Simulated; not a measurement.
**ZrHCl (triplet): one geometry, many settings at a displaced geometry (v2)**

Aim: run ZrHCl (triplet) at one geometry under a spread of methods and options, and see what each costs and gives.

Method: the settings change from run to run; program: unnamed code, Gaussian basis.

27 further runs of the same task are left out: 9 for a known fault of the program, 6 that didn't finish, 12 set aside as unsound or not needed.

## Step 1: The system

The geometry is a PBE0/def2-TZVP stationary point (not a proven minimum) with its atoms shifted at random (size 0.100 Å). No spin-orbit coupling is included. Elements past krypton take def2 core potentials.

3 atoms, charge 0, spin multiplicity 3.

Atoms are counted from 1 here; the program's logs count them from 0.

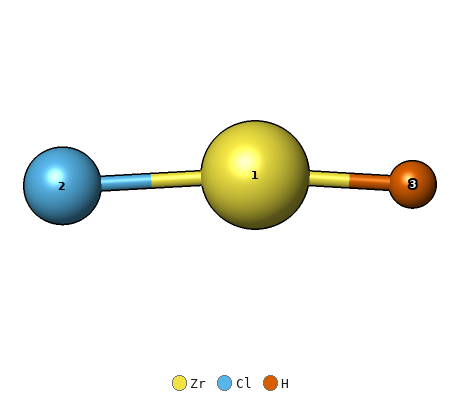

The structure; zirconium yellow, chlorine blue, hydrogen orange; atoms are numbered from 1 in the order of the file.

## Step 2: BCCD on UHF/def2-SVP

File in.yaml:

```yaml
crystal:
  periodic: [false, false, false]
  atoms:
    - {symbol: Zr, position_ang: [0.084376, 0.005225, 0.143731]}
    - {symbol: Cl, position_ang: [-0.080498, 0.013599, -2.223775]}
    - {symbol: H, position_ang: [-0.003878, -0.018825, 2.080044]}
basis:
  gaussian: {orbitals: def2-SVP}
magnetization: {spin_polarized: true, initial_magnetization: 2}
correlation: {method: bccd, electrons: outside_noble_gas}
accuracy: high
```

On the command line:

```sh
> dft run in.yaml --threads 1 --pin off --events-out ev --progress --plain --max-ram 2393MiB
```

What it wrote, cut to the lines that bear on the results:

```text
Functional definition: HF
  name "HF"
  cite "Fock, Z. Phys. 61, 126 (1930) doi:10.1007/BF01340294"
  parent pbe
[...]
1040 factors; integrals over basis functions are off by at most 3.7e-9 eV
[...]
mean field -13782.03624575 eV, -506.4804902318 hartree, gradient 4.3e-8 eV, S^2 2.009642; 21 other end points of the search recorded, 0 dependent functions left out
determinant -13782.03624575 eV, -506.4804902318 hartree, with singles and doubles -13787.65189838 eV, -506.6868616594 hartree
determinant -13782.03623236 eV, -506.4804897396 hartree, with singles and doubles -13787.65188319 eV, -506.6868611010 hartree
determinant -13781.18852584 eV, -506.4493370995 hartree, with singles and doubles -13786.82266947 eV, -506.6563880588 hartree
determinant -13781.07445203 eV, -506.4451449643 hartree, with singles and doubles -13786.64295340 eV, -506.6497836151 hartree
determinant -13781.06656074 eV, -506.4448549649 hartree, with singles and doubles -13786.63571976 eV, -506.6495177837 hartree
determinant -13780.89285799 eV, -506.4384715064 hartree, with singles and doubles -13786.46431663 eV, -506.6432188352 hartree
determinant -13780.88149797 eV, -506.4380540334 hartree, with singles and doubles -13786.45309250 eV, -506.6428063557 hartree
determinant -13780.51585064 eV, -506.4246167418 hartree, with singles and doubles -13786.25919880 eV, -506.6356808938 hartree
determinant -13779.91952210 eV, -506.4027020723 hartree, with singles and doubles -13785.57138814 eV, -506.6104043182 hartree
determinant -13778.56132169 eV, -506.3527891279 hartree, with singles and doubles -13783.83604373 eV, -506.5466315873 hartree
determinant -13778.55173769 eV, -506.3524369222 hartree, with singles and doubles -13783.82802467 eV, -506.5463368926 hartree
determinant -13782.03624575 eV, -506.4804902318 hartree, with singles and doubles -13787.65262291 eV, -506.6868882855 hartree
determinant -13782.03623236 eV, -506.4804897396 hartree, with singles and doubles -13787.65260734 eV, -506.6868877133 hartree
9 core orbitals not correlated: weight in the atoms' cores, before any rotation towards them, 0.992 or more for the frozen orbitals, at most 0.006 for the correlated occupied ones
reference -13782.03624575 eV, -506.4804902318 hartree; 7, 5 occupied and 38, 40 virtual orbitals, 1040 factors
second order -4.99986607 eV of doubles, -0.00000000 eV of singles
cycle   1  -5.60514066 eV  change    1.1e-2 eV  update   6.5e-3
[...]
cycle  29  -5.60546256 eV  change   1.1e-12 eV  update   1.1e-9
Total energy: -13787.64170831 eV, -506.6864871812 hartree
```

Run time: 31 s. Hardware: 1 thread of Arm Neoverse V2, shared host; peak memory 0.25 GiB.

From the report: ⟨S²⟩ of the determinant 2.010 (pure triplet: 2.00); correlation -5.6055 eV; largest double amplitude 0.05.

## Step 3: CISD/def2-SVP

File in.yaml:

```yaml
crystal:
  periodic: [false, false, false]
  atoms:
    - {symbol: Zr, position_ang: [0.084376, 0.005225, 0.143731]}
    - {symbol: Cl, position_ang: [-0.080498, 0.013599, -2.223775]}
    - {symbol: H, position_ang: [-0.003878, -0.018825, 2.080044]}
basis:
  gaussian: {orbitals: def2-SVP}
magnetization: {spin_polarized: false, initial_magnetization: 2}
correlation: {active_space: {ras: {orbitals: [5, 2, 38], electrons: 12, max_holes: 2, max_particles: 2}, fixed_orbitals: true}}
scf: {lower_state_search: off}
output: {forces: true}
```

Launched as before.

What it wrote, cut to the lines that bear on the results:

```text
Functional definition: HF
  name "HF"
  cite "Fock, Z. Phys. 61, 126 (1930) doi:10.1007/BF01340294"
  parent pbe
[...]
541 factors; integrals over basis functions are off by at most 1.3e-3 eV
[...]
mean field -13781.93399524 eV, -506.4767325947 hartree, gradient 5.5e-6 eV, S^2 2.000000; 0 other end points of the search recorded, 0 dependent functions left out
reference -13781.93399524 eV, -506.4767325947 hartree; 16, 14 occupied and 38, 40 virtual orbitals, 541 factors
state -13787.20748166 eV, -506.6705296460 hartree
[...]
Total energy: -13787.20748166 eV, -506.6705296460 hartree
Atom 0 at     0.084376     0.005225     0.143731 Å, force     0.154387     0.007982     0.440261 eV/Å
Atom 1 at    -0.080498     0.013599    -2.223775 Å, force    -0.086295    -0.002747    -0.438566 eV/Å
Atom 2 at    -0.003878    -0.018825     2.080044 Å, force    -0.068092    -0.005235    -0.001695 eV/Å
Dipole moment:     0.076707     0.005636     0.031180 e Å
Checks for a lower state left out: starts, cluster_reference, orbital_swaps, neighbouring_geometries, increment
```

It took 7.5 s on 1 thread of Arm Neoverse V2, shared host.

From the report: 159,280 determinants.

## Step 4: BCCD on UHF/def2-SVP

File in.yaml:

```yaml
crystal:
  periodic: [false, false, false]
  atoms:
    - {symbol: Zr, position_ang: [0.084376, 0.005225, 0.143731]}
    - {symbol: Cl, position_ang: [-0.080498, 0.013599, -2.223775]}
    - {symbol: H, position_ang: [-0.003878, -0.018825, 2.080044]}
basis:
  gaussian: {orbitals: def2-SVP}
magnetization: {spin_polarized: true, initial_magnetization: 2}
correlation: {method: bccd, electrons: outside_noble_gas}
output: {forces: true}
```

Launched as before.

What it wrote, cut to the lines that bear on the results:

```text
Functional definition: HF
  name "HF"
  cite "Fock, Z. Phys. 61, 126 (1930) doi:10.1007/BF01340294"
  parent pbe
[...]
541 factors; integrals over basis functions are off by at most 1.3e-3 eV
[...]
mean field -13782.03619380 eV, -506.4804883226 hartree, gradient 3.0e-6 eV, S^2 2.009642; 22 other end points of the search recorded, 0 dependent functions left out
determinant -13782.03619380 eV, -506.4804883226 hartree, with singles and doubles -13787.65184225 eV, -506.6868595965 hartree
determinant -13782.03618042 eV, -506.4804878308 hartree, with singles and doubles -13787.65182678 eV, -506.6868590281 hartree
determinant -13781.18844245 eV, -506.4493340349 hartree, with singles and doubles -13786.82258768 eV, -506.6563850531 hartree
determinant -13781.07439478 eV, -506.4451428606 hartree, with singles and doubles -13786.64289687 eV, -506.6497815377 hartree
[...]
determinant -13782.03618042 eV, -506.4804878308 hartree, with singles and doubles -13787.65255114 eV, -506.6868856480 hartree
9 core orbitals not correlated: weight in the atoms' cores, before any rotation towards them, 0.992 or more for the frozen orbitals, at most 0.006 for the correlated occupied ones
reference -13782.03619380 eV, -506.4804883226 hartree; 7, 5 occupied and 38, 40 virtual orbitals, 541 factors
second order -4.99985644 eV of doubles, -0.00000000 eV of singles
cycle   1  -5.60513641 eV  change    1.1e-2 eV  update   6.5e-3
[...]
cycle   7  -5.60545831 eV  change   3.4e-10 eV  update   1.2e-9
[...]
Total energy: -13787.64165211 eV, -506.6864851158 hartree
Atom 0 at     0.084376     0.005225     0.143731 Å, force     0.159609     0.008985     0.372902 eV/Å
Atom 1 at    -0.080498     0.013599    -2.223775 Å, force    -0.086463    -0.003160    -0.393637 eV/Å
Atom 2 at    -0.003878    -0.018825     2.080044 Å, force    -0.073145    -0.005824     0.020735 eV/Å
Dipole moment:     0.076634     0.005727     0.020362 e Å
```

Wall time 34 s (1 thread of Arm Neoverse V2, shared host); peak memory 0.27 GiB.

From the report: ⟨S²⟩ of the determinant 2.010 (pure triplet: 2.00); correlation -5.6055 eV; largest double amplitude 0.05.

## Step 5: BCCD(T) on UHF/def2-SVP

in.yaml: that of step 4 with these lines changed.

```diff
@@ -9,3 +9,4 @@
 magnetization: {spin_polarized: true, initial_magnetization: 2}
-correlation: {method: bccd, electrons: outside_noble_gas}
+correlation: {method: bccd_t, electrons: outside_noble_gas}
+accuracy: high
 output: {forces: true}
```

Launched as before.

What it wrote, cut to the lines that bear on the results:

```text
Functional definition: HF
  name "HF"
  cite "Fock, Z. Phys. 61, 126 (1930) doi:10.1007/BF01340294"
  parent pbe
[...]
1040 factors; integrals over basis functions are off by at most 3.7e-9 eV
[...]
mean field -13782.03624575 eV, -506.4804902318 hartree, gradient 4.3e-8 eV, S^2 2.009642; 21 other end points of the search recorded, 0 dependent functions left out
determinant -13782.03624575 eV, -506.4804902318 hartree, with singles and doubles -13787.65189838 eV, -506.6868616594 hartree
determinant -13782.03623236 eV, -506.4804897396 hartree, with singles and doubles -13787.65188319 eV, -506.6868611010 hartree
determinant -13781.18852584 eV, -506.4493370995 hartree, with singles and doubles -13786.82266947 eV, -506.6563880588 hartree
determinant -13781.07445203 eV, -506.4451449643 hartree, with singles and doubles -13786.64295340 eV, -506.6497836151 hartree
[...]
9 core orbitals not correlated: weight in the atoms' cores, before any rotation towards them, 0.992 or more for the frozen orbitals, at most 0.006 for the correlated occupied ones
reference -13782.03624575 eV, -506.4804902318 hartree; 7, 5 occupied and 38, 40 virtual orbitals, 1040 factors
second order -4.99986607 eV of doubles, -0.00000000 eV of singles
cycle   1  -5.60514065 eV  change    1.1e-2 eV  update   6.5e-3
[...]
cycle  29  -5.60546256 eV  change  -2.7e-11 eV  update   1.2e-9
perturbative correction -0.14584097 eV, -0.0053595569 hartree
[...]
Total energy: -13787.78754928 eV, -506.6918467381 hartree
Atom 0 at     0.084376     0.005225     0.143731 Å, force     0.162667     0.009719     0.316984 eV/Å
Atom 1 at    -0.080498     0.013599    -2.223775 Å, force    -0.086001    -0.003471    -0.354791 eV/Å
Atom 2 at    -0.003878    -0.018825     2.080044 Å, force    -0.076666    -0.006248     0.037807 eV/Å
Dipole moment:     0.072733     0.005780    -0.019317 e Å
```

Run time: 46 s. Hardware: 1 thread of Arm Neoverse V2, shared host; peak memory 0.42 GiB.

From the report: ⟨S²⟩ of the determinant 2.010 (pure triplet: 2.00); correlation -5.7513 eV; largest double amplitude 0.05.

## Step 6: CCSD(T)/def2-SVP

File in.yaml:

```yaml
crystal:
  periodic: [false, false, false]
  atoms:
    - {symbol: Zr, position_ang: [0.084376, 0.005225, 0.143731]}
    - {symbol: Cl, position_ang: [-0.080498, 0.013599, -2.223775]}
    - {symbol: H, position_ang: [-0.003878, -0.018825, 2.080044]}
basis:
  gaussian: {orbitals: def2-SVP}
magnetization: {spin_polarized: false, initial_magnetization: 2}
hamiltonian: {xc: {name: PBE0}}
correlation: {method: ccsd_t, electrons: valence, diis_vectors: 4}
output: {forces: true}
```

Launched as before.

What it wrote, cut to the lines that bear on the results:

```text
Functional definition: PBE0
  name "PBE0"
  cite "Adamo & Barone, J. Chem. Phys. 110, 6158 (1999) doi:10.1063/1.478522"
  cite "Perdew, Burke & Ernzerhof, Phys. Rev. Lett. 77, 3865 (1996) doi:10.1103/PhysRevLett.77.3865"
  parent pbe
[...]
541 factors; integrals over basis functions are off by at most 1.3e-3 eV
[...]
mean field -13809.66064661 eV, -507.4956682387 hartree, gradient 1.5e-10 eV, S^2 2.000000; 8 other end points of the search recorded, 0 dependent functions left out
[...]
5 core orbitals not correlated: weight in the atoms' cores, before any rotation towards them, 1.000 or more for the frozen orbitals, at most 0.000 for the correlated occupied ones
reference -13781.57938575 eV, -506.4637009363 hartree; 11, 9 occupied and 38, 40 virtual orbitals, 541 factors
second order -8.92533585 eV of doubles, -0.32565891 eV of singles
cycle   1  -9.31829784 eV  change   -8.3e-2 eV  update   8.7e-2
[...]
cycle   6  -9.57613463 eV  change  -6.9e-10 eV  update   1.9e-9
perturbative correction -0.25651773 eV, -0.0094268526 hartree
[...]
Total energy: -13791.41203811 eV, -506.8250442456 hartree
Atom 0 at     0.084376     0.005225     0.143731 Å, force     0.149000     0.009191     0.257954 eV/Å
Atom 1 at    -0.080498     0.013599    -2.223775 Å, force    -0.074059    -0.004843    -0.097375 eV/Å
Atom 2 at    -0.003878    -0.018825     2.080044 Å, force    -0.074941    -0.004348    -0.160579 eV/Å
Dipole moment:     0.073718     0.005907    -0.025034 e Å
```

Wall time 1.7 min (1 thread of Arm Neoverse V2, shared host); peak memory 0.3 GiB.

From the report: correlation -9.8327 eV; T1 0.014; largest double amplitude 0.05. The orbitals are Kohn-Sham ones, so correlation energy and T1 don't compare with those on Hartree-Fock orbitals.

## Step 7: All runs side by side

```csv
level,correlated,functions,energy (eV),time
BCCD on UHF/def2-SVP,outside noble gas,54,-13787.6417,31 s
CISD/def2-SVP,outside noble gas,54,-13787.2075,7.5 s
BCCD on UHF/def2-SVP,outside noble gas,54,-13787.6417,34 s
BCCD(T) on UHF/def2-SVP,outside noble gas,54,-13787.7875,46 s
CCSD(T)/def2-SVP (on PBE0 orbitals),valence,54,-13791.4120,1.7 min
```

## Step 8: What came out

```
quantity                                         value
    runs                                             5
quickest                          CISD/def2-SVP, 7.5 s
 slowest  CCSD(T)/def2-SVP (on PBE0 orbitals), 1.7 min
```

**Reading.** Total energies in different bases, with other cores or another treatment of relativity can't be set against each other. CCSD(T)/def2-SVP (on PBE0 orbitals) took 14 times as long as CISD/def2-SVP; the jobs differ in more than the method.
